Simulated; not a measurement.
**CH₂+ (doublet): PBE, BLYP, r2SCAN, B97M-V, PBE0, B3LYP, wB97M-V, B2PLYP over vertical gaps between states, def2-QZVPP**

How well do these functionals follow the top wave-function level for CH₂+ (doublet) over vertical gaps between states?

Computed with an electronic-structure code, Gaussian basis. Level: def2-QZVPP, all electrons in the functionals, frozen cores in the correlation of double hybrids and RPA.

Plan: PBE, BLYP, r2SCAN, B97M-V, PBE0, B3LYP, wB97M-V, B2PLYP, at charge 1, doublet; charge 1, quartet.

### 1 The system

The geometry is a PBE0/def2-TZVP stationary point (not a proven minimum).

3 atoms, charge 1, spin multiplicity 2.

Atoms are counted from 1 here; the program's logs count them from 0.

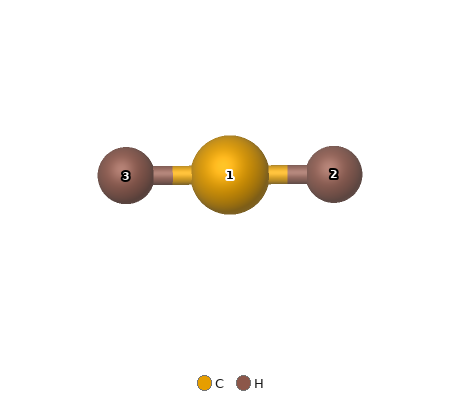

The structure; carbon amber, hydrogen brown; atoms are numbered from 1 in the order of the file.

No dispersion term is added; B97M-V, wB97M-V hold VV10 nonlocal correlation. B3LYP takes the VWN-RPA correlation.

The geometry shown and the zero of energy belong to the point charge 1, doublet. The yardstick, UCCSD(T), and other wave-function levels (R restricted, U unrestricted, valence and pair active spaces) come from earlier runs.

### 2 PBE, charge 1, doublet

Contents of in.yaml:

```yaml
crystal:
  periodic: [false, false, false]
  atoms:
    - {symbol: C, position_ang: [0.000000, 0.000000, 0.000000]}
    - {symbol: H, position_ang: [0.000000, 0.000000, -1.093537]}
    - {symbol: H, position_ang: [0.000000, 0.000000, 1.093537]}
basis:
  gaussian: {orbitals: "def2-QZVPP.json"}
total_charge: 1
magnetization: {spin_polarized: true, initial_magnetization: 1}
hamiltonian: {xc: {name: PBE}}
output: {orbitals: {seedname: orbitals}}
```

Launch:

```console
dft run in.yaml --threads 1 --pin off --events-out ev --progress --plain --max-ram 2393MiB
```

Log:

```text
Functional definition: PBE
  name "PBE"
  cite "Perdew, Burke & Ernzerhof, Phys. Rev. Lett. 77, 3865 (1996) doi:10.1103/PhysRevLett.77.3865"
  parent pbe
  parameter kappa = 0.804
  parameter beta = 0.06672455060314922
  exchange = pbe_x(kappa = kappa, mu = beta*pi^2/3)
  correlation = pbe_c(beta = beta)
299 factors; their error is unknown
mean field evaluation 1: about -1051.1165 eV, gradient 2.2e1 eV
mean field evaluation 2: about -1052.0159 eV, gradient 1.7e1 eV
mean field evaluation 4: about -1053.5498 eV, gradient 9.9e-2 eV
mean field evaluation 8: about -1053.5454 eV, gradient 3.5e-3 eV
mean field evaluation 16: about -1053.5454 eV, gradient 7.0e-5 eV
mean field -1053.54537374 eV, -38.7170783663 hartree, gradient 3.4e-5 eV, S^2 0.754046; 2 other end points of the search recorded, 0 dependent functions left out
reference -1053.54540193 eV, -38.7170794022 hartree; 4, 3 occupied and 113, 114 virtual orbitals, 299 factors
Total energy: -1053.54540193 eV, -38.7170794022 hartree
```

It took 1.2 s on 1 thread of Arm Neoverse V1, shared host.

From the report: ⟨S²⟩ of the determinant 0.754 (pure doublet: 0.75).

### 3 PBE, charge 1, quartet

in.yaml: that of step 2 with these lines changed.

```diff
@@ -9,3 +9,3 @@
 total_charge: 1
-magnetization: {spin_polarized: true, initial_magnetization: 1}
+magnetization: {spin_polarized: true, initial_magnetization: 3}
 hamiltonian: {xc: {name: PBE}}
```

The command is unchanged.

Log:

```text
Functional definition: PBE
  name "PBE"
  cite "Perdew, Burke & Ernzerhof, Phys. Rev. Lett. 77, 3865 (1996) doi:10.1103/PhysRevLett.77.3865"
  parent pbe
  parameter kappa = 0.804
  parameter beta = 0.06672455060314922
  exchange = pbe_x(kappa = kappa, mu = beta*pi^2/3)
  correlation = pbe_c(beta = beta)
299 factors; their error is unknown
mean field evaluation 1: about -1044.5950 eV, gradient 2.6e1 eV
mean field evaluation 2: about -1045.5675 eV, gradient 2.1e1 eV
mean field evaluation 4: about -1047.8862 eV, gradient 6.6e-2 eV
mean field evaluation 8: about -1047.8837 eV, gradient 1.5e-3 eV
mean field -1047.88369001 eV, -38.5090153269 hartree, gradient 2.2e-5 eV, S^2 3.752820; 0 other end points of the search recorded, 0 dependent functions left out
reference -1047.88372356 eV, -38.5090165598 hartree; 5, 2 occupied and 112, 115 virtual orbitals, 299 factors
Total energy: -1047.88372356 eV, -38.5090165598 hartree
```

Wall time 0.93 s (1 thread of Arm Neoverse V1, shared host).

From the report: ⟨S²⟩ of the determinant 3.753 (pure quartet: 3.75).

From charge 1, doublet: +130.6 kcal/mol.

### 4 BLYP, charge 1, doublet

in.yaml: that of step 3 with these lines changed.

```diff
@@ -9,4 +9,3 @@
 total_charge: 1
-magnetization: {spin_polarized: true, initial_magnetization: 3}
-hamiltonian: {xc: {name: PBE}}
-output: {orbitals: {seedname: orbitals}}
+magnetization: {spin_polarized: true, initial_magnetization: 1}
+hamiltonian: {xc: {name: BLYP}}
```

Same command.

Log:

```text
Functional definition: BLYP
  name "BLYP"
  cite "Becke, Phys. Rev. A 38, 3098 (1988) doi:10.1103/PhysRevA.38.3098"
  cite "Lee, Yang & Parr, Phys. Rev. B 37, 785 (1988) doi:10.1103/PhysRevB.37.785"
  parameter beta = 0.0042
  parameter a = 0.04918
  parameter b = 0.132
  parameter c = 0.2533
  parameter d = 0.349
  exchange = b88_x(beta = beta)
  correlation = lyp_c(a = a, b = b, c = c, d = d)
299 factors; their error is unknown
mean field evaluation 1: about -1052.1633 eV, gradient 2.4e1 eV
mean field evaluation 2: about -1053.0007 eV, gradient 1.9e1 eV
mean field evaluation 4: about -1054.8826 eV, gradient 1.0e-1 eV
mean field evaluation 8: about -1054.8779 eV, gradient 1.1e-2 eV
mean field evaluation 16: about -1054.8795 eV, gradient 9.0e-2 eV
mean field -1054.87791723 eV, -38.7660484363 hartree, gradient 8.9e-6 eV, S^2 0.753533; 3 other end points of the search recorded, 0 dependent functions left out
reference -1054.87811745 eV, -38.7660557943 hartree; 4, 3 occupied and 113, 114 virtual orbitals, 299 factors
Total energy: -1054.87811745 eV, -38.7660557943 hartree
```

Run time: 1.4 s. Hardware: 1 thread of Arm Neoverse V1, shared host.

From the report: ⟨S²⟩ of the determinant 0.754 (pure doublet: 0.75).

### 5 BLYP, charge 1, quartet

in.yaml: that of step 4 with these lines changed.

```diff
@@ -9,3 +9,3 @@
 total_charge: 1
-magnetization: {spin_polarized: true, initial_magnetization: 1}
+magnetization: {spin_polarized: true, initial_magnetization: 3}
 hamiltonian: {xc: {name: BLYP}}
```

The command is unchanged.

Log:

```text
Functional definition: BLYP
  name "BLYP"
  cite "Becke, Phys. Rev. A 38, 3098 (1988) doi:10.1103/PhysRevA.38.3098"
  cite "Lee, Yang & Parr, Phys. Rev. B 37, 785 (1988) doi:10.1103/PhysRevB.37.785"
  parameter beta = 0.0042
  parameter a = 0.04918
  parameter b = 0.132
  parameter c = 0.2533
  parameter d = 0.349
  exchange = b88_x(beta = beta)
  correlation = lyp_c(a = a, b = b, c = c, d = d)
299 factors; their error is unknown
mean field evaluation 1: about -1045.3652 eV, gradient 2.7e1 eV
mean field evaluation 2: about -1046.2047 eV, gradient 2.3e1 eV
mean field evaluation 4: about -1048.9739 eV, gradient 5.9e-2 eV
mean field evaluation 8: about -1048.9717 eV, gradient 1.0e-3 eV
mean field -1048.97167311 eV, -38.5489979683 hartree, gradient 1.4e-5 eV, S^2 3.752276; 0 other end points of the search recorded, 0 dependent functions left out
reference -1048.97188498 eV, -38.5490057545 hartree; 5, 2 occupied and 112, 115 virtual orbitals, 299 factors
Total energy: -1048.97188498 eV, -38.5490057545 hartree
```

Run time: 0.96 s. Hardware: 1 thread of Arm Neoverse V1, shared host.

From the report: ⟨S²⟩ of the determinant 3.752 (pure quartet: 3.75).

From charge 1, doublet: +136.2 kcal/mol.

### 6 r2SCAN, charge 1, doublet

in.yaml: that of step 5 with these lines changed.

```diff
@@ -9,3 +9,3 @@
 total_charge: 1
-magnetization: {spin_polarized: true, initial_magnetization: 3}
-hamiltonian: {xc: {name: BLYP}}
+magnetization: {spin_polarized: true, initial_magnetization: 1}
+hamiltonian: {xc: {name: r2SCAN}}
```

Launched as before.

Log:

```text
Functional definition: r2SCAN
  name "r2SCAN"
  cite "Furness, Kaplan, Ning, Perdew & Sun, J. Phys. Chem. Lett. 11, 8208 (2020) doi:10.1021/acs.jpclett.0c02405"
  cite "Furness, Kaplan, Ning, Perdew & Sun, J. Phys. Chem. Lett. 11, 9248 (2020) doi:10.1021/acs.jpclett.0c03077"
  parent r2scan
  parameter k0 = 0.174
  parameter k1 = 0.065
  parameter a1 = 4.9479
  exchange = r2scan_x(k0 = k0, k1 = k1, a1 = a1)
  correlation = r2scan_c
299 factors; their error is unknown
mean field evaluation 1: about -1052.7955 eV, gradient 1.9e1 eV
mean field evaluation 2: about -1053.8435 eV, gradient 1.2e1 eV
mean field evaluation 4: about -1054.5545 eV, gradient 1.1e-1 eV
mean field evaluation 8: about -1054.5481 eV, gradient 1.2e-2 eV
mean field evaluation 16: about -1054.5475 eV, gradient 1.7e-1 eV
mean field evaluation 32: about -1054.5481 eV, gradient 5.5e-5 eV
mean field -1054.54811505 eV, -38.7539284295 hartree, gradient 5.5e-5 eV, S^2 0.757562; 2 other end points of the search recorded, 0 dependent functions left out
reference -1054.54812356 eV, -38.7539287424 hartree; 4, 3 occupied and 113, 114 virtual orbitals, 299 factors
Total energy: -1054.54812356 eV, -38.7539287424 hartree
```

Run time: 2.9 s. Hardware: 1 thread of Arm Neoverse V1, shared host.

From the report: ⟨S²⟩ of the determinant 0.758 (pure doublet: 0.75).

### 7 r2SCAN, charge 1, quartet

in.yaml: that of step 6 with these lines changed.

```diff
@@ -9,3 +9,3 @@
 total_charge: 1
-magnetization: {spin_polarized: true, initial_magnetization: 1}
+magnetization: {spin_polarized: true, initial_magnetization: 3}
 hamiltonian: {xc: {name: r2SCAN}}
```

Launched as before.

Log:

```text
Functional definition: r2SCAN
  name "r2SCAN"
  cite "Furness, Kaplan, Ning, Perdew & Sun, J. Phys. Chem. Lett. 11, 8208 (2020) doi:10.1021/acs.jpclett.0c02405"
  cite "Furness, Kaplan, Ning, Perdew & Sun, J. Phys. Chem. Lett. 11, 9248 (2020) doi:10.1021/acs.jpclett.0c03077"
  parent r2scan
  parameter k0 = 0.174
  parameter k1 = 0.065
  parameter a1 = 4.9479
  exchange = r2scan_x(k0 = k0, k1 = k1, a1 = a1)
  correlation = r2scan_c
299 factors; their error is unknown
mean field evaluation 1: about -1046.5144 eV, gradient 2.2e1 eV
mean field evaluation 2: about -1047.9419 eV, gradient 1.4e1 eV
mean field evaluation 4: about -1048.9175 eV, gradient 7.0e-2 eV
mean field evaluation 8: about -1048.9164 eV, gradient 5.5e-4 eV
mean field -1048.91636269 eV, -38.5469653477 hartree, gradient 1.3e-5 eV, S^2 3.755692; 0 other end points of the search recorded, 0 dependent functions left out
reference -1048.91637347 eV, -38.5469657439 hartree; 5, 2 occupied and 112, 115 virtual orbitals, 299 factors
Total energy: -1048.91637347 eV, -38.5469657439 hartree
```

Wall time 1.6 s (1 thread of Arm Neoverse V1, shared host).

From the report: ⟨S²⟩ of the determinant 3.756 (pure quartet: 3.75).

From charge 1, doublet: +129.9 kcal/mol.

### 8 B97M-V, charge 1, doublet

in.yaml: that of step 7 with these lines changed.

```diff
@@ -9,3 +9,3 @@
 total_charge: 1
-magnetization: {spin_polarized: true, initial_magnetization: 3}
-hamiltonian: {xc: {name: r2SCAN}}
+magnetization: {spin_polarized: true, initial_magnetization: 1}
+hamiltonian: {xc: {name: B97M-V}}
```

The command is unchanged.

Log:

```text
Functional definition: B97M-V
  name "B97M-V"
  cite "Mardirossian & Head-Gordon, J. Chem. Phys. 142, 074111 (2015) doi:10.1063/1.4907719"
  cite "Becke, J. Chem. Phys. 107, 8554 (1997) doi:10.1063/1.475007"
  cite "Vydrov & Van Voorhis, J. Chem. Phys. 133, 244103 (2010) doi:10.1063/1.3521275"
  # Of w^i u^j: cxij and so on, Table III.
  parameter cx00 = 1.000
  parameter cx01 = 1.308
  parameter cx02 = 1.901
  parameter cx10 = 0.416
  parameter cx11 = 3.070
  parameter css00 = 1.000
  parameter css02 = -1.855
  parameter css10 = -5.668
  parameter css32 = -20.497
  parameter css42 = -20.364
  parameter cos00 = 1.000
  parameter cos01 = 1.573
  parameter cos03 = -6.298
  parameter cos10 = 2.535
  parameter cos32 = -6.427
  parameter b = 6.0
  parameter c = 0.01
  gx(w, u) = cx00 + cx01*u + cx02*u^2 + (cx10 + cx11*u)*w
  gss(w, u) = css00 + css02*u^2 + css10*w + (css32*w^3 + css42*w^4)*u^2
  gos(w, u) = cos00 + cos01*u + cos03*u^3 + cos10*w + cos32*w^3*u^2
  exchange = spin_sum(e_x_unif_s*gx(b97_w, b97_u_x))
  correlation = spin_sum(e_c_pw_mod_same_spin*gss(b97_w, b97_u_same))
      + integral(e_c_pw_mod_opposite_spin*gos(b97_w_opposite, b97_u_opposite)) + vv10(b, c)
299 factors; their error is unknown
mean field evaluation 1: about -1053.6954 eV, gradient 1.8e1 eV
mean field evaluation 2: about -1054.4804 eV, gradient 1.3e1 eV
mean field evaluation 4: about -1055.2176 eV, gradient 1.0e-1 eV
mean field evaluation 8: about -1055.2203 eV, gradient 1.7e-2 eV
mean field evaluation 16: about -1055.0762 eV, gradient 5.9e0 eV
mean field -1055.22030945 eV, -38.7786311184 hartree, gradient 4.7e-5 eV, S^2 0.755462; 1 other end points of the search recorded, 0 dependent functions left out
reference -1055.22034970 eV, -38.7786325974 hartree; 4, 3 occupied and 113, 114 virtual orbitals, 299 factors
Total energy: -1055.22034970 eV, -38.7786325974 hartree
```

Wall time 3.8 s (1 thread of Arm Neoverse V1, shared host).

From the report: ⟨S²⟩ of the determinant 0.755 (pure doublet: 0.75).

### 9 B97M-V, charge 1, quartet

in.yaml: that of step 8 with these lines changed.

```diff
@@ -9,3 +9,3 @@
 total_charge: 1
-magnetization: {spin_polarized: true, initial_magnetization: 1}
+magnetization: {spin_polarized: true, initial_magnetization: 3}
 hamiltonian: {xc: {name: B97M-V}}
```

Same command.

Log:

```text
Functional definition: B97M-V
  name "B97M-V"
  cite "Mardirossian & Head-Gordon, J. Chem. Phys. 142, 074111 (2015) doi:10.1063/1.4907719"
  cite "Becke, J. Chem. Phys. 107, 8554 (1997) doi:10.1063/1.475007"
  cite "Vydrov & Van Voorhis, J. Chem. Phys. 133, 244103 (2010) doi:10.1063/1.3521275"
  # Of w^i u^j: cxij and so on, Table III.
  parameter cx00 = 1.000
  parameter cx01 = 1.308
  parameter cx02 = 1.901
  parameter cx10 = 0.416
  parameter cx11 = 3.070
  parameter css00 = 1.000
  parameter css02 = -1.855
  parameter css10 = -5.668
  parameter css32 = -20.497
  parameter css42 = -20.364
  parameter cos00 = 1.000
  parameter cos01 = 1.573
  parameter cos03 = -6.298
  parameter cos10 = 2.535
  parameter cos32 = -6.427
  parameter b = 6.0
  parameter c = 0.01
  gx(w, u) = cx00 + cx01*u + cx02*u^2 + (cx10 + cx11*u)*w
  gss(w, u) = css00 + css02*u^2 + css10*w + (css32*w^3 + css42*w^4)*u^2
  gos(w, u) = cos00 + cos01*u + cos03*u^3 + cos10*w + cos32*w^3*u^2
  exchange = spin_sum(e_x_unif_s*gx(b97_w, b97_u_x))
  correlation = spin_sum(e_c_pw_mod_same_spin*gss(b97_w, b97_u_same))
      + integral(e_c_pw_mod_opposite_spin*gos(b97_w_opposite, b97_u_opposite)) + vv10(b, c)
299 factors; their error is unknown
mean field evaluation 1: about -1046.8275 eV, gradient 2.3e1 eV
mean field evaluation 2: about -1048.1888 eV, gradient 1.5e1 eV
mean field evaluation 4: about -1049.3338 eV, gradient 1.5e-1 eV
mean field evaluation 8: about -1049.3361 eV, gradient 8.8e-3 eV
mean field -1049.33606673 eV, -38.5623891869 hartree, gradient 4.3e-5 eV, S^2 3.755668; 0 other end points of the search recorded, 0 dependent functions left out
reference -1049.33611545 eV, -38.5623909774 hartree; 5, 2 occupied and 112, 115 virtual orbitals, 299 factors
Total energy: -1049.33611545 eV, -38.5623909774 hartree
```

It took 5.5 s on 1 thread of Arm Neoverse V1, shared host.

From the report: ⟨S²⟩ of the determinant 3.756 (pure quartet: 3.75).

From charge 1, doublet: +135.7 kcal/mol.

### 10 PBE0, charge 1, doublet

in.yaml: that of step 9 with these lines changed.

```diff
@@ -9,3 +9,4 @@
 total_charge: 1
-magnetization: {spin_polarized: true, initial_magnetization: 3}
-hamiltonian: {xc: {name: B97M-V}}
+magnetization: {spin_polarized: true, initial_magnetization: 1}
+hamiltonian: {xc: {name: PBE0}}
+output: {orbitals: {seedname: orbitals}}
```

Launched as before.

Log:

```text
Functional definition: PBE0
  name "PBE0"
  cite "Adamo & Barone, J. Chem. Phys. 110, 6158 (1999) doi:10.1063/1.478522"
  cite "Perdew, Burke & Ernzerhof, Phys. Rev. Lett. 77, 3865 (1996) doi:10.1103/PhysRevLett.77.3865"
  parent pbe
  parameter a = 0.25
  parameter kappa = 0.804
  parameter beta = 0.06672455060314922
  exchange = (1 - a)*pbe_x(kappa = kappa, mu = beta*pi^2/3) + a*exact_x
  correlation = pbe_c(beta = beta)
299 factors; their error is unknown
mean field evaluation 1: about -1052.4730 eV, gradient 1.7e1 eV
mean field evaluation 2: about -1053.4440 eV, gradient 9.2e0 eV
mean field evaluation 4: about -1053.8495 eV, gradient 9.1e-2 eV
mean field evaluation 8: about -1053.8467 eV, gradient 3.4e-4 eV
mean field -1053.84666478 eV, -38.7281506078 hartree, gradient 8.3e-6 eV, S^2 0.755205; 0 other end points of the search recorded, 0 dependent functions left out
reference -1053.84668525 eV, -38.7281513600 hartree; 4, 3 occupied and 113, 114 virtual orbitals, 299 factors
Total energy: -1053.84668525 eV, -38.7281513600 hartree
```

It took 0.87 s on 1 thread of Arm Neoverse V1, shared host.

From the report: ⟨S²⟩ of the determinant 0.755 (pure doublet: 0.75).

### 11 PBE0, charge 1, quartet

in.yaml: that of step 10 with these lines changed.

```diff
@@ -9,3 +9,3 @@
 total_charge: 1
-magnetization: {spin_polarized: true, initial_magnetization: 1}
+magnetization: {spin_polarized: true, initial_magnetization: 3}
 hamiltonian: {xc: {name: PBE0}}
```

Same command.

Log:

```text
Functional definition: PBE0
  name "PBE0"
  cite "Adamo & Barone, J. Chem. Phys. 110, 6158 (1999) doi:10.1063/1.478522"
  cite "Perdew, Burke & Ernzerhof, Phys. Rev. Lett. 77, 3865 (1996) doi:10.1103/PhysRevLett.77.3865"
  parent pbe
  parameter a = 0.25
  parameter kappa = 0.804
  parameter beta = 0.06672455060314922
  exchange = (1 - a)*pbe_x(kappa = kappa, mu = beta*pi^2/3) + a*exact_x
  correlation = pbe_c(beta = beta)
299 factors; their error is unknown
mean field evaluation 1: about -1046.0362 eV, gradient 2.1e1 eV
mean field evaluation 2: about -1047.4195 eV, gradient 1.1e1 eV
mean field evaluation 4: about -1048.0375 eV, gradient 2.6e-2 eV
mean field evaluation 8: about -1048.0377 eV, gradient 1.3e-3 eV
mean field -1048.03770688 eV, -38.5146753423 hartree, gradient 1.7e-5 eV, S^2 3.752703; 0 other end points of the search recorded, 0 dependent functions left out
reference -1048.03773193 eV, -38.5146762629 hartree; 5, 2 occupied and 112, 115 virtual orbitals, 299 factors
Total energy: -1048.03773193 eV, -38.5146762629 hartree
```

It took 0.9 s on 1 thread of Arm Neoverse V1, shared host.

From the report: ⟨S²⟩ of the determinant 3.753 (pure quartet: 3.75).

From charge 1, doublet: +134.0 kcal/mol.

### 12 B3LYP, charge 1, doublet

in.yaml: that of step 11 with these lines changed.

```diff
@@ -9,4 +9,3 @@
 total_charge: 1
-magnetization: {spin_polarized: true, initial_magnetization: 3}
-hamiltonian: {xc: {name: PBE0}}
-output: {orbitals: {seedname: orbitals}}
+magnetization: {spin_polarized: true, initial_magnetization: 1}
+hamiltonian: {xc: {name: B3LYP}}
```

Launched as before.

Log:

```text
Functional definition: B3LYP
  name "B3LYP"
  cite "Stephens, Devlin, Chabalowski & Frisch, J. Phys. Chem. 98, 11623 (1994) doi:10.1021/j100096a001"
  cite "Becke, Phys. Rev. A 38, 3098 (1988) doi:10.1103/PhysRevA.38.3098"
  cite "Lee, Yang & Parr, Phys. Rev. B 37, 785 (1988) doi:10.1103/PhysRevB.37.785"
  cite "Vosko, Wilk & Nusair, Can. J. Phys. 58, 1200 (1980) doi:10.1139/p80-159"
  parameter a0 = 0.2
  parameter ax = 0.72
  parameter ac = 0.81
  exchange = (1 - a0 - ax)*slater_x + ax*b88_x + a0*exact_x
  correlation = (1 - ac)*vwn_rpa_c + ac*lyp_c
299 factors; their error is unknown
mean field evaluation 1: about -1053.6606 eV, gradient 1.9e1 eV
mean field evaluation 2: about -1054.7464 eV, gradient 1.2e1 eV
mean field evaluation 4: about -1055.4119 eV, gradient 8.6e-2 eV
mean field evaluation 8: about -1055.4085 eV, gradient 3.7e-4 eV
mean field -1055.40849252 eV, -38.7855467187 hartree, gradient 1.1e-5 eV, S^2 0.754197; 0 other end points of the search recorded, 0 dependent functions left out
reference -1055.40863927 eV, -38.7855521114 hartree; 4, 3 occupied and 113, 114 virtual orbitals, 299 factors
Total energy: -1055.40863927 eV, -38.7855521114 hartree
```

Run time: 1.1 s. Hardware: 1 thread of Arm Neoverse V1, shared host.

From the report: ⟨S²⟩ of the determinant 0.754 (pure doublet: 0.75).

### 13 B3LYP, charge 1, quartet

in.yaml: that of step 12 with these lines changed.

```diff
@@ -9,3 +9,3 @@
 total_charge: 1
-magnetization: {spin_polarized: true, initial_magnetization: 1}
+magnetization: {spin_polarized: true, initial_magnetization: 3}
 hamiltonian: {xc: {name: B3LYP}}
```

The command is unchanged.

Log:

```text
Functional definition: B3LYP
  name "B3LYP"
  cite "Stephens, Devlin, Chabalowski & Frisch, J. Phys. Chem. 98, 11623 (1994) doi:10.1021/j100096a001"
  cite "Becke, Phys. Rev. A 38, 3098 (1988) doi:10.1103/PhysRevA.38.3098"
  cite "Lee, Yang & Parr, Phys. Rev. B 37, 785 (1988) doi:10.1103/PhysRevB.37.785"
  cite "Vosko, Wilk & Nusair, Can. J. Phys. 58, 1200 (1980) doi:10.1139/p80-159"
  parameter a0 = 0.2
  parameter ax = 0.72
  parameter ac = 0.81
  exchange = (1 - a0 - ax)*slater_x + ax*b88_x + a0*exact_x
  correlation = (1 - ac)*vwn_rpa_c + ac*lyp_c
299 factors; their error is unknown
mean field evaluation 1: about -1046.9586 eV, gradient 2.3e1 eV
mean field evaluation 2: about -1048.4218 eV, gradient 1.4e1 eV
mean field evaluation 4: about -1049.4034 eV, gradient 2.2e-2 eV
mean field evaluation 8: about -1049.4034 eV, gradient 5.6e-4 eV
mean field -1049.40337272 eV, -38.5648626364 hartree, gradient 5.4e-5 eV, S^2 3.752466; 0 other end points of the search recorded, 0 dependent functions left out
reference -1049.40353042 eV, -38.5648684318 hartree; 5, 2 occupied and 112, 115 virtual orbitals, 299 factors
Total energy: -1049.40353042 eV, -38.5648684318 hartree
```

Run time: 0.96 s. Hardware: 1 thread of Arm Neoverse V1, shared host.

From the report: ⟨S²⟩ of the determinant 3.752 (pure quartet: 3.75).

From charge 1, doublet: +138.5 kcal/mol.

[end of part 1 of 2]
